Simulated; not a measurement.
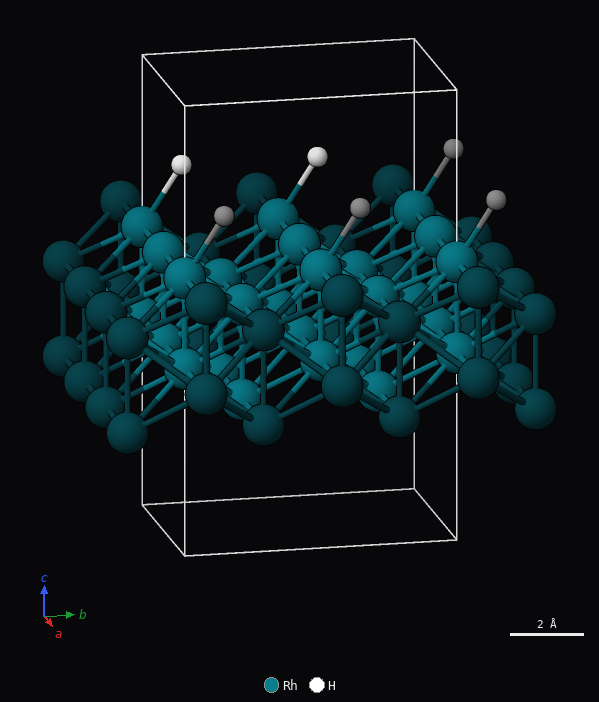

Figure 1. The input geometry (ball-and-stick view of the 1 × 2 repeat of the cell, with the vacuum cut short, seen slightly off an axis; neighbours outside the cell are drawn fainter).

**Single-point calculation, with input and output: Rh8H (part 1 of 3)**

- system: Rh8H (slab, 9 atoms in the cell)
- method: DFT PBE, scalar-relativistic, plane waves, PAW, PAW set soft_1, spin-polarised

The structure derives from an entry of the Crystallography Open Database. Figures and captions count atoms from 1; the log counts them from 0 in places.

What the program printed
```
Engine: dft, aarch64-unknown-linux-gnu
Pseudopotentials: kind: paw
Pseudopotential: Rh, paw, valence charge 17, recommended cutoff 420 eV (normal), [file]
Pseudopotential: H, paw, valence charge 1, recommended cutoff 420 eV (normal), [file]
Functional definition: PBE
  parameter kappa = 0.804
  parameter beta = 0.06672455060314922
  exchange = pbe_x(kappa = kappa, mu = beta*pi^2/3)
  correlation = pbe_c(beta = beta)
Crystal: 9 atoms, lattice volume = 434.427 Å³
Basis set: ecut = 420 eV, 8487 PW (Γ), exchange–correlation on 80×54×288 points (8 copies of the dense FFT grid, shifted against one another)
Bands: 83, of which v1, the nominal top of the filled ones, is band 69 counted from 1 (68 counted from 0)
Symmetry: 1 space group operations
k-points: 18 of 35 (time reversal used)
Non-local potential: Rh, projectors of the file, l = 0: 3, l = 1: 2, l = 2: 2, l = 3: 1
Non-local potential: H, projectors of the file, l = 0: 2, l = 1: 1
PAW form: soft (Blöchl's): semilocal exchange-correlation on the pseudo side does not see the compensation charge
PAW one-centre angular grid: Rh, 590 points (default); XC on 64 Gauss nodes
PAW one-centre angular grid: H, 110 points (default); XC on 64 Gauss nodes
Initial density: superposition of atomic densities (neutral atoms: chi_scale 0, normalization atom)
Starting moments: Σ|m| = 1 μB on 1 of 9 sites
Initial wavefunctions: pseudopotential atomic-orbital guess
Functional: x = pbe(κ = 0.804, μ = 0.2195149727645171), c = pbe(β = 0.06672455060314922)
```

The PBE single point behind this (9 atoms in its input) took 9.5 min of wall time on 2 threads of Arm Neoverse N1, with a peak memory of 1.2 GiB. Command: `dft run input.yaml --threads 2 --pin off --max-ram 6144MiB --backend cpu --events-out ev --progress --plain --runs-dir out`. The host was shared with other jobs. The program was a development build.
